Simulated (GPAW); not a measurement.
**Quasiparticle gap of BaTe (Fm-3m) in GPAW**

How does a plane-wave GW calculation on BaTe (Fm-3m) run from the first input to the gap?

Program: GPAW 26.7.0. Level of theory: PBE and many-body steps on it, plane waves. Results are calculated unless marked as measured.

The database entry behind the starting cell differs from later determinations by our own check (about 0.2 % short), so it need not match the best structure at ambient conditions.

### Step 1. The structure

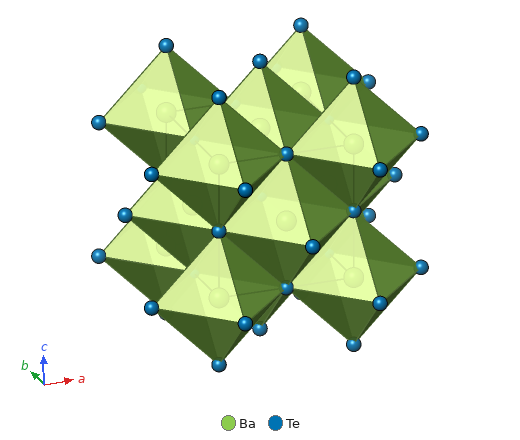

The cell as given, from a free direction (barium green, tellurium blue). This picture shows the conventional cell, with its axes. Some periodic images of atoms are drawn too.

The cell and positions come from the Crystallography Open Database and are kept as given unless a step says otherwise. Spin-orbit coupling is left out unless a step names it.

### Step 2. Ground state

This step: GPAW 26.7.0; DFT, PBE, plane waves, PAW.

The ground-state density comes first.

File run.py:

```python
import json
import numpy as np
from gpaw.mpi import world
from ase import Atoms
from gpaw import GPAW, PW, FermiDirac

atoms = Atoms(['Ba', 'Te'],
    cell=[[0.0000000000, 3.4930000000, 3.4930000000],
      [3.4930000000, 0.0000000000, 3.4930000000],
      [3.4930000000, 3.4930000000, 0.0000000000]],
    scaled_positions=[[0.0000000000, 0.0000000000, 0.0000000000],
      [0.5000000000, 0.5000000000, 0.5000000000]],
    pbc=(True, True, True))
calc = GPAW(mode=PW(450),
    xc='PBE',
    kpts={'size': (6, 6, 6), 'gamma': True},
    occupations=FermiDirac(0.001),
    nbands=-7,
    convergence={'density': 1e-6, 'bands': -3},
    maxiter=100,
    txt='gs.txt')
atoms.calc = calc
res = {'energy': atoms.get_potential_energy()}
kpts = calc.get_ibz_k_points()
res['kpts'] = kpts
res['eigenvalues'] = [calc.get_eigenvalues(kpt=k) for k in range(len(kpts))]
res['n_electrons'] = calc.get_number_of_electrons()
calc.write('gs.gpw')

if world.rank == 0:
    with open('result.json', 'w') as f:
        json.dump(res, f, default=lambda x: x.tolist())
```

Started as:

```console
$ mpirun -n 4 gpaw python run.py
```

Numbers of over 12 decimals in the logs are rounded to 6 here.

The program printed:

```text
__  _  _
 | _ |_)|_||  |
 |__||  | ||/\| - 26.7.0

Input parameters:
  mode=PW(ecut=450.000000),
  convergence={'density': 1e-06, 'bands': -3},
  kpts=MonkhorstPack(size=(6, 6, 6), gamma=True),
  maxiter=100,
  nbands=-7,
  occupations=Occupations(name='fermi-dirac', width=0.001, fixmagmom=False),
  xc=XC(name='PBE')
  [... matrices ...]
Diagonalizing LCAO Hamiltonian
Converting LCAO to pw mode

                  Te

       Ba

Atoms  # Å, Bohr magnetons
|   | symbol |        x |        y |        z |    initial magnetic moments |
| 0 |     Ba | 0.000000 | 0.000000 | 0.000000 | ( 0.0000,  0.0000,  0.0000) |
| 1 |     Te | 3.493000 | 3.493000 | 3.493000 | ( 0.0000,  0.0000,  0.0000) |

Unit cell  # Å
| periodic |        x |        y |        z |  lengths |    angles |
|      yes | 0.000000 | 3.493000 | 3.493000 | 4.939848 | 60.000000 |
|      yes | 3.493000 | 0.000000 | 3.493000 | 4.939848 | 60.000000 |
|      yes | 3.493000 | 3.493000 | 0.000000 | 4.939848 | 60.000000 |

Number of symmetries: 48
Symmetry operations  # r_c * U_cc + t_c -> r_c
|    | kind |            matrix            |
|  0 |  σ   |  1, 0, 0,  1, 0,-1,  1,-1, 0 |
|  1 |  C2  |  1, 0, 0,  1,-1, 0,  1, 0,-1 |
|  2 |  E   |  1, 0, 0,  0, 1, 0,  0, 0, 1 |
|  3 |  σ   |  1, 0, 0,  0, 0, 1,  0, 1, 0 |
|  4 |  C4  |  1, 0,-1,  1, 0, 0,  1,-1, 0 |
|  5 |  S6  |  1, 0,-1,  1,-1, 0,  1, 0, 0 |
|  6 |  σ   |  1, 0,-1,  0, 1,-1,  0, 0,-1 |
|  7 |  C3  |  1, 0,-1,  0, 0,-1,  0, 1,-1 |
|  8 |  S6  |  1,-1, 0,  1, 0, 0,  1, 0,-1 |
|  9 |  C4  |  1,-1, 0,  1, 0,-1,  1, 0, 0 |
| 10 |  C3  |  1,-1, 0,  0,-1, 1,  0,-1, 0 |
| 11 |  σ   |  1,-1, 0,  0,-1, 0,  0,-1, 1 |
| 12 |  σ   |  0, 1, 0,  1, 0, 0,  0, 0, 1 |
| 13 |  C4  |  0, 1, 0,  0, 1,-1, -1, 1, 0 |
| 14 |  C3  |  0, 1, 0,  0, 0, 1,  1, 0, 0 |
| 15 |  S6  |  0, 1, 0, -1, 1, 0,  0, 1,-1 |
| 16 |  C2  |  0, 1,-1,  1, 0,-1,  0, 0,-1 |
| 17 |  σ   |  0, 1,-1,  0, 1, 0, -1, 1, 0 |
| 18 |  S4  |  0, 1,-1,  0, 0,-1,  1, 0,-1 |
| 19 |  C4  |  0, 1,-1, -1, 1, 0,  0, 1, 0 |
| 20 |  C3  |  0, 0, 1,  1, 0, 0,  0, 1, 0 |
| 21 |  σ   |  0, 0, 1,  0, 1, 0,  1, 0, 0 |
| 22 |  S6  |  0, 0, 1,  0,-1, 1, -1, 0, 1 |
| 23 |  C4  |  0, 0, 1, -1, 0, 1,  0,-1, 1 |
| 24 |  S4  |  0, 0,-1,  1, 0,-1,  0, 1,-1 |
| 25 |  C3  |  0, 0,-1,  0, 1,-1,  1, 0,-1 |
| 26 |  C2  |  0, 0,-1,  0,-1, 0, -1, 0, 0 |
| 27 |  S6  |  0, 0,-1, -1, 0, 0,  0,-1, 0 |
| 28 |  S4  |  0,-1, 1,  1,-1, 0,  0,-1, 0 |
| 29 |  C4  |  0,-1, 1,  0, 0, 1, -1, 0, 1 |
| 30 |  C2  |  0,-1, 1,  0,-1, 0,  1,-1, 0 |
| 31 |  σ   |  0,-1, 1, -1, 0, 1,  0, 0, 1 |
| 32 |  C3  |  0,-1, 0,  1,-1, 0,  0,-1, 1 |
| 33 |  S6  |  0,-1, 0,  0, 0,-1, -1, 0, 0 |
| 34 |  S4  |  0,-1, 0,  0,-1, 1,  1,-1, 0 |
| 35 |  C2  |  0,-1, 0, -1, 0, 0,  0, 0,-1 |
| 36 |  C2  | -1, 1, 0,  0, 1, 0,  0, 1,-1 |
| 37 |  S6  | -1, 1, 0,  0, 1,-1,  0, 1, 0 |
| 38 |  S4  | -1, 1, 0, -1, 0, 1, -1, 0, 0 |
| 39 |  C3  | -1, 1, 0, -1, 0, 0, -1, 0, 1 |
| 40 |  S6  | -1, 0, 1,  0, 0, 1,  0,-1, 1 |
| 41 |  C2  | -1, 0, 1,  0,-1, 1,  0, 0, 1 |
| 42 |  C3  | -1, 0, 1, -1, 1, 0, -1, 0, 0 |
| 43 |  S4  | -1, 0, 1, -1, 0, 0, -1, 1, 0 |
| 44 |  C2  | -1, 0, 0,  0, 0,-1,  0,-1, 0 |
| 45 |  i   | -1, 0, 0,  0,-1, 0,  0, 0,-1 |
| 46 |  σ   | -1, 0, 0, -1, 1, 0, -1, 0, 1 |
| 47 |  C2  | -1, 0, 0, -1, 0, 1, -1, 1, 0 |

BZ-sampling:
  Number of BZ points: 216
  Number of IBZ points: 16

  Monkhorst-Pack size: [6, 6, 6]
  Monkhorst-Pack shift: [0.083333, 0.083333, 0.083333]

K-points  # in reciprocal-cell coordinates
|     |                                coordinates |     weight |
|   0 | (  0.00000000,   0.00000000,   0.00000000) | 0.00462963 |
|   1 | (  0.16666667,   0.16666667,   0.00000000) | 0.02777778 |
|   2 | (  0.16666667,   0.16666667,   0.16666667) | 0.03703704 |
|   3 | (  0.33333333,   0.16666667,   0.16666667) | 0.05555556 |
|   4 | (  0.33333333,   0.33333333,  -0.33333333) | 0.05555556 |
|   5 | (  0.33333333,   0.33333333,   0.00000000) | 0.02777778 |
|   6 | (  0.33333333,   0.33333333,   0.16666667) | 0.11111111 |
|   7 | (  0.33333333,   0.33333333,   0.33333333) | 0.03703704 |
|   8 | (  0.50000000,   0.33333333,  -0.33333333) | 0.11111111 |
|   9 | (  0.50000000,   0.33333333,  -0.16666667) | 0.05555556 |
| ... |                                            |            |
|  15 | (  0.50000000,   0.50000000,   0.50000000) | 0.01851852 |

Plane wave coefficients: 1873
Cutoff: 450.000000 eV

Spin-components: 1 (collinear spins)
Bands:           15
Projectors:      11
Spin-degeneracy: 2
Datatype:        complex128

  Storage: CPU
  Wave functions: 7_054_080 bytes (1_763_520 per core)
  Projectors: 10_345_984 bytes (2_586_496 per core)
  [... matrices ...]
Parallelization:
  kpt:    4
  domain: 1
  band:   1

Density:
  Valence electrons: 16.0
  Components: 1
  Grid points: [25 25 25]
  Charge: 0.0  # |e|

Potential:
  Grid points: [25 25 25]

species:
  Ba:
    name:    Barium
    Z:       56.0
    valence: 10
    core:    46
    charge:  0.0  # [|e|]
    compensation charges:
      type: gauss
      rc: 0.37  # [Å]
      lmax: 2
    cutoffs:
      filter: 2.06  # [Å]
      core: 2.33  # [Å]
    projectors
    | kind |    occ | energy [eV] | rcut [Å] |
    |   5s |  2.000 |     -33.644 |    1.164 |
    |   6s |  2.000 |      -3.229 |    1.164 |
    |   5p |  6.000 |     -18.744 |    1.164 |
    |    p |        |       0.000 |    1.164 |
    |    d |        |       0.000 |    1.164 |
    |    d |        |      27.211 |    1.164 |

    Using partial waves for Ba as LCAO basis

  Te:
    name:    Tellurium
    Z:       52.0
    valence: 6
    core:    46
    charge:  0.0  # [|e|]
    compensation charges:
      type: gauss
      rc: 0.36  # [Å]
      lmax: 2
    cutoffs:
      filter: 2.09  # [Å]
      core: 3.17  # [Å]
    projectors
    | kind |    occ | energy [eV] | rcut [Å] |
    |   5s |  2.000 |     -15.089 |    1.180 |
    |   5p |  4.000 |      -5.955 |    1.196 |
    |    s |        |      12.123 |    1.180 |
    |    p |        |      21.256 |    1.196 |
    |    d |        |       0.000 |    1.238 |

    Using partial waves for Te as LCAO basis

Reference energy: -406068.525945  # eV

eigensolver:
  PPCG
  Converge bands: -3
  niter=2

density mixing:
  MSR1-Mixer
  Pratt-step length: 0.05
  Maximum mixing coefficient: 0.75
  Old densities: 10
  SVD Regularization: 0.005
  Good broyden scale: 1.0
  Trust region scale: 1.0
  Backstep threshold: 4.0
  History deletion threshold: 6.0
  Fourier metric: weight=20.0, sigma=0.015

occupation numbers:
  Fermi-Dirac:
    width: 0.0010  # eV

poisson solver:
  ecut: 3600.000000  # eV

xc functional:
  name: PBE with 2 nearest neighbor stencil

Initialization done in: 0.854 s

convergence criteria:
- Maximum integral of absolute [dens]ity change: 1e-06 electrons / valence electron
- Maximum [total energy] change in last 3 cyles: 0.0005 eV / valence electron
- Maximum integral of absolute [eigenst]ate change: 4e-08 eV^2 / valence electron
maximum number of iterations: 100

SCF iterations
|iter     |     time |      energy | eigst |  dens |
|iter:   1|  |   -8.769204 | +1.80 |       |
|iter:   2|  |   -8.762816 | +0.34 | -1.13 |
|iter:   3|  |   -8.650031 | -0.07 | -1.17 |
|iter:   4|  |   -8.650017 | -0.90 | -1.63 |
|iter:   5|  |   -8.651013c| -1.28 | -2.14 |
|iter:   6|  |   -8.651142c| -3.11 | -2.73 |
|iter:   7|  |   -8.651146c| -4.56 | -3.64 |
|iter:   8|  |   -8.651147c| -5.82 | -4.07 |
|iter:   9|  |   -8.651147c| -6.85 | -5.01 |
|iter:  10|  |   -8.651147c| -7.65c| -5.69 |
|iter:  11|  |   -8.651147c| -8.54c| -6.50c|

Converged in 11 steps
SCF loop duration: 2.336 s (0.212 s/step)
Energy contributions relative to reference atoms: (reference = -406068.525945)
  [... matrices ...]
Energy contributions:
  Kinetic:          15.036175
  Coulomb:         -13.569592
  Zero:              0.120831
  External:          0.000000
  Xc:              -10.238561
  Entropy:          -0.000000
  Spinorbit:         0.000000
  ----------------------------
  Free energy:      -8.651147
  Extrapolated:     -8.651147

dipole moment: (-42.262417, -42.262417, -42.262417)  # |e|*Ang

Fermi level: 5.905
Eigenvalues  # (at kpt = [0.000, 0.000, 0.000])
| band index |      eig [eV] | occ [0-2] |
|          0 |       -22.259 |     2.000 |
|          1 |        -7.443 |     2.000 |
|          2 |        -7.443 |     2.000 |
|          3 |        -7.443 |     2.000 |
|          4 |        -4.821 |     2.000 |
|          5 |         4.697 |     2.000 |
|          6 |         4.697 |     2.000 |
|          7 |         4.697 |     2.000 |
|          8 |         7.643 |     0.000 |
|          9 |         7.643 |     0.000 |
|         10 |         7.643 |     0.000 |
|         11 |         7.656 |     0.000 |
|         12 |         8.266 |     0.000 |
|         13 |         8.266 |     0.000 |
|         14 |        11.641 |     0.000 |

Gap: 1.529 eV
Transition (v -> c):
  (s=0, k=0, n=7, [0.00, 0.00, 0.00]) -> (s=0, k=12, n=8, [0.50, 0.50, 0.00])
Direct/indirect transitions are different
Direct gap: 1.906 eV
Transition at: (s=0, k=12, n=7, [0.50, 0.50, 0.00])
# Writing to gs.gpw (mode='')
  [... matrices ...]
```

The job ended after 4.7 s (4 MPI ranks of Arm Neoverse V2, shared host; peak memory 0.65 GiB).

This step gave:

| Property | Result |
| --- | --- |
| total energy | -8.651 eV |
| gap | 1.529 eV |
| k of the valence top | 0, 0, 0 |
| k of the conduction bottom | 0.5, 0.5, 0 |
| least direct gap | 1.906 eV |

The gap is indirect, with the least direct gap 0.38 eV higher.

### Step 3. Empty states on the mesh, 4×4×4 mesh, 148 bands

The sums over transitions need many empty states on a uniform mesh; this step solves for them.

File run.py:

```python
import json
import numpy as np
from gpaw.mpi import world
from gpaw import GPAW

calc = GPAW('gs.gpw').fixed_density(kpts={'size': (4, 4, 4), 'gamma': True},
    parallel={'domain': 1, 'band': 1},
    txt='nscf.txt')
calc.diagonalize_full_hamiltonian(nbands=148)
calc.write('full.gpw', mode='all')
res = {}
kpts = calc.get_ibz_k_points()
res['kpts'] = kpts
res['eigenvalues'] = [calc.get_eigenvalues(kpt=k) for k in range(len(kpts))]
res['n_electrons'] = calc.get_number_of_electrons()

if world.rank == 0:
    with open('result.json', 'w') as f:
        json.dump(res, f, default=lambda x: x.tolist())
```

Started as:

```console
$ mpirun -n 4 gpaw python run.py
```

The program printed:

```text
Diagonalizing LCAO Hamiltonian
Converting LCAO to pw mode
convergence criteria:
- Maximum integral of absolute [eigenst]ate change: 4e-08 eV^2 / valence electron
maximum number of iterations: 100

SCF iterations
|iter     |     time |      energy | eigst |  dens |
|iter:   1|  |             | +1.86 |       |
|iter:   2|  |             | +0.33 |       |
|iter:   3|  |             | +0.15 |       |
[...]
|iter:  11|  |             | -6.43 |       |
|iter:  12|  |             | -7.24 |       |
|iter:  13|  |             | -7.78c|       |
SCF steps: 13
  __  _  _
 | _ |_)|_||  |
 |__||  | ||/\| - 26.7.0

Input parameters:
  mode=PW(ecut=450.000000),
  convergence={'density': 1e-06, 'bands': -3},
  gpts=array([25, 25, 25]),
  kpts=MonkhorstPack(size=(4, 4, 4), gamma=True),
  maxiter=100,
  nbands=15,
  occupations=Occupations(name='fermi-dirac', width=0.001, fixmagmom=False),
  parallel={'domain': 1, 'band': 1},
  xc=XC(name='PBE')
Matrix size: 1837x1837
# Writing to full.gpw (mode='all')
  [... matrices ...]

timing:  # [seconds]
  Total: 11.968  # ━━━━━━━━━━━━━━━━━━━━━━━━━━━━━━━━━━━━━━━━━━━━━━━━━━━━━━━━━━
```

Run time: 15 s. Hardware: 4 MPI ranks; peak memory 1.7 GiB; 61 s of CPU time.

This step gave:

```
gap                                                           : 1.529 eV
k of the valence top                                          : 0, 0, 0
k of the conduction bottom                                    : 0.5, 0.5, 0
least direct gap                                              : 1.906 eV
k points computed                                             : 8
lowest point of the top converged band, above the valence top : 71.6964 eV
```

On this mesh the gap is 1.529 eV.

### Step 4. Screening and self-energy, 4×4×4 mesh, 138 bands, screening to 80 eV

G0W0 replaces the xc potential by the self-energy, built once from these orbitals. Only a window of levels is corrected, while the sums run over the empty bands that the input names.

This step: G0W0 on PBE, plane waves, PAW.

File run.py:

```python
import json
import numpy as np
from gpaw.mpi import world
from gpaw.response.g0w0 import G0W0

gw = G0W0('full.gpw',
    filename='gw',
    kpts=[0, 5],
    bands=(6, 10),
    ecut=80,
    nbands=138,
    integrate_gamma='WS',
    ppa=True)
gw.calculate()
res = {mode: {k: v for k, v in r.items() if k != 'sigma_eskwn'}
       for mode, r in gw.all_results.items()}

if world.rank == 0:
    with open('result.json', 'w') as f:
        json.dump(res, f, default=lambda x: x.tolist())
```

Started as:

```console
$ mpirun -n 4 gpaw python run.py
```

The program printed:

```text
Using integrator: PointIntegrator
FrequencyGridDescriptor(from 0.000+0.000j to 0.000+27.211j eV, 2 points)
Nonperiodic BCs:  [False False False]
Using integrator: PointIntegrator
FrequencyGridDescriptor(from 0.000+0.000j to 0.000+27.211j eV, 2 points)
Nonperiodic BCs:  [False False False]
  ___  _ _ _
 |   || | | |
 | | || | | |
 |__ ||_____|
 |___|

BZ k-points: Symmetries present (total): 48

  [... matrices ...]
64 k-points: 4 x 4 x 4 Monkhorst-Pack grid + [1/8,1/8,1/8]
8 k-points in the irreducible part of the Brillouin zone
       k-points in crystal coordinates                weights
   0:     0.00000000    0.00000000    0.00000000          1/64
   1:     0.25000000    0.25000000    0.00000000          6/64
   2:     0.25000000    0.25000000    0.25000000          8/64
   3:     0.50000000    0.25000000   -0.25000000          6/64
   4:     0.50000000    0.25000000    0.25000000         12/64
   5:     0.50000000    0.50000000    0.00000000          3/64
   6:     0.50000000    0.50000000    0.25000000         24/64
   7:     0.50000000    0.50000000    0.50000000          4/64

Distributing spins, k-points and bands (1 x 2 x 4) over 4 processes
Number of blocks: 1

Quasi particle states:
k-points (IBZ indices): [0, 5]
Band range: (6, 10)
  [... matrices ...]
Computational parameters:
Plane wave cut-off: 80 eV
Number of bands: 138
Coulomb cutoff: None
Broadening: 0.1 eV

fxc modes: GW
Kernel: RPA
Using Godby-Needs plasmon-pole approximation:
  Fitting energy: i*E0, E0 = 1.000 Hartree
Summing all q:

Calculating screened Coulomb potential
No Coulomb truncation
FrequencyGridDescriptor(from 0.000+0.000j to 0.000+27.211j eV, 2 points)
Removing empty qpoint cache files...

Calculating chi0 body with:
    Ground state adapter containing:
    Number of spins: 1
    Number of kpoints: 64
    Number of irreducible kpoints: 8
    Number of completely occupied states: 8
    Number of partially occupied states: 8
    Occupied states memory: 1.907349 M / cpu

    Linear response parametrization:
    q_c: [0.0, 0.0, 0.0]
    Number of frequency points: 2
    Planewave cutoff: 80.0
    Number of bands: 138
    Number of planewaves: 137
    Broadening (eta): 1e-06
    comm.size: 4
    kncomm.size: 4
    blockcomm.size: 1

    Memory estimate of potentially large arrays:
        chi0_wGG: 0.572784 M / cpu
Integrating chi0 body.

Symmetries of q_c:
    Direct symmetries (Uq -> q): 48
    Indirect symmetries (TUq -> q): 0
In total 48 allowed symmetries.

  [... matrices ...]
8 groups of equivalent kpoints. 87.5% reduction.

Integral kind: response function
Integrating chi0 head and wings.

Symmetries of q_c:
    Direct symmetries (Uq -> q): 48
    Indirect symmetries (TUq -> q): 0
In total 48 allowed symmetries.

  [... matrices ...]
8 groups of equivalent kpoints. 87.5% reduction.

Integral kind: response function wings

Calculating chi0 body with:
    Ground state adapter containing:
    Number of spins: 1
    Number of kpoints: 64
    Number of irreducible kpoints: 8
    Number of completely occupied states: 8
    Number of partially occupied states: 8
    Occupied states memory: 1.907349 M / cpu

    Linear response parametrization:
[... the further q-points ...]

Results:
f:      Occupation numbers
eps:     KS-eigenvalues [eV]
vxc:     KS vxc [eV]
exx:     Exact exchange [eV]
sigma:   Self-energies [eV]
dsigma:  Self-energy derivatives
Z:       Renormalization factors
qp:      QP-energies [eV]

k-point 0 (0): (0.000, 0.000, 0.000)                GW
band       f     eps     vxc     exx   sigma  dsigma       Z      qp
                                                                   GW
   6   1.000   4.697 -13.305 -15.404   1.221  -0.251   0.799   3.995
   7   1.000   4.697 -13.305 -15.404   1.222  -0.251   0.799   3.995
   8   0.000   7.643  -9.485  -5.238  -3.750  -0.232   0.812   8.047
   9   0.000   7.643  -9.485  -5.238  -3.750  -0.232   0.812   8.047

k-point 1 (5): (0.500, 0.500, 0.000)                GW
band       f     eps     vxc     exx   sigma  dsigma       Z      qp
                                                                   GW
   6   1.000   4.319 -13.055 -15.372   1.361  -0.253   0.798   3.556
   7   1.000   4.319 -13.055 -15.372   1.361  -0.253   0.798   3.556
   8   0.000   6.225  -8.305  -4.739  -3.354  -0.224   0.817   6.399
   9   0.000   9.162 -12.050  -7.323  -3.822  -0.236   0.809   9.894
```

Wall time 37 s (4 MPI ranks); peak memory 1.3 GiB; 2.5 min of CPU time.

This step gave:

- G0W0 gap on the points computed: 2.404 eV
- least direct G0W0 gap on the computed points: 2.843 eV
- Z at the valence top: 0.7993
- Z at the conduction bottom: 0.8170
- starting gap on the mesh: 1.529 eV
- k of the valence top: 0, 0, 0
- k of the conduction bottom: 0.5, 0.5, 0

The gap on the mesh goes from 1.53 eV to 2.40 eV, a correction of +0.88 eV.

Limits: finite bands, cutoff and mesh; no spin-orbit coupling. v1 is the top filled band, c1 the lowest empty one. Levels before and after the correction, in eV, zero at the valence-band top of each column:

|  | conduction bottom | valence top |
| --- | --- | --- |
| Kohn-Sham | 1.53 | 0.00 |
| G0W0 | 2.40 | 0.00 |

|  | level | energy (eV) |
| --- | --- | --- |
| Kohn-Sham | Γ v2-v1 | 0.000 |
| Kohn-Sham | Γ c1-c2 | 2.946 |
| Kohn-Sham | (0.5 0.5 0) v2-v1 | -0.377 |
| Kohn-Sham | (0.5 0.5 0) c1 | 1.529 |
| Kohn-Sham | (0.5 0.5 0) c2 | 4.465 |
| G0W0 | Γ v2-v1 | 0.000 |
| G0W0 | Γ c1-c2 | 4.052 |
| G0W0 | (0.5 0.5 0) v2-v1 | -0.439 |
| G0W0 | (0.5 0.5 0) c1 | 2.404 |
| G0W0 | (0.5 0.5 0) c2 | 5.899 |

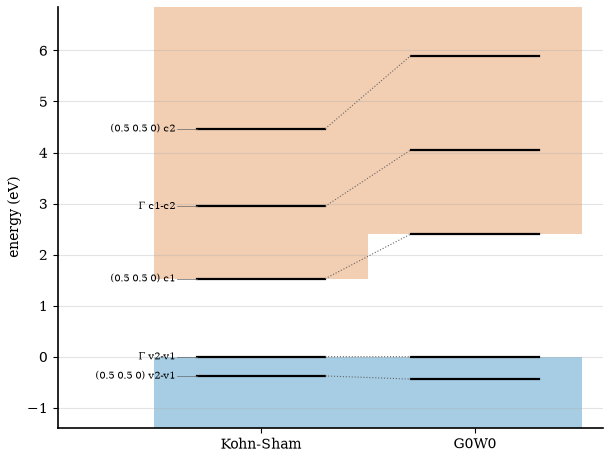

Levels before and after the correction. Shaded: valence and conduction bands.

### Step 5. Where the time went

Times are wall times on 4 MPI ranks of Arm Neoverse V2, shared host, good to a factor of about two.

| step | time | share | memory (GiB) |
| --- | --- | --- | --- |
| ground state | 4.7 s | 8 % | 0.65 |
| empty states on the mesh | 15 s | 27 % | 1.7 |
| screening and self-energy | 37 s | 65 % | 1.3 |

### Step 6. What came out

```
PBE gap              : 1.53 eV, indirect
G0W0 gap on the mesh : 2.40 eV
GW settings          : 4×4×4 mesh, 138 bands, screening to 80 eV, Godby-Needs plasmon pole
known limits         : not at the basis limit; no spin-orbit coupling
```

What this shows: G0W0 moves the gap on the mesh from 1.53 eV to 2.40 eV (+0.88 eV), with Z of 0.80 and 0.82 at the edges. Only 2 of the mesh's irreducible points were corrected, so a valley elsewhere could overtake. The dearest step here is «screening and self-energy». Bands and cutoff are finite, so the gap is not at the basis limit. The miss can reach some tenths of an eV and take either sign; the mesh is an error of its own. These stock PAW sets were not made for GW; the filled d or f shell of Te lies in the frozen core, which bears on start and correction. In the G0W0 run levels were corrected at 2 k points alone, so a gap called «on the mesh» is the least over those, and an edge elsewhere would be missed. The many-body steps are scalar-relativistic: spin-orbit coupling is not in them.

[Paths, hosts, dates, memory and timing lines, banners, echoed tables and standing remarks are left out of the program output.]

[Logs are printed without paths, hosts, clocks, repeated set-up lines and the standing remarks that a program may print on its own settings, such as how far it seeks lower states.]

[Runs of the session that timed out or met a known fault of the program may be left out.]

[Hosts, paths, dates, database ids (printed as entryN), source tags and the programs' standing remarks are cut or masked in the printed files.]
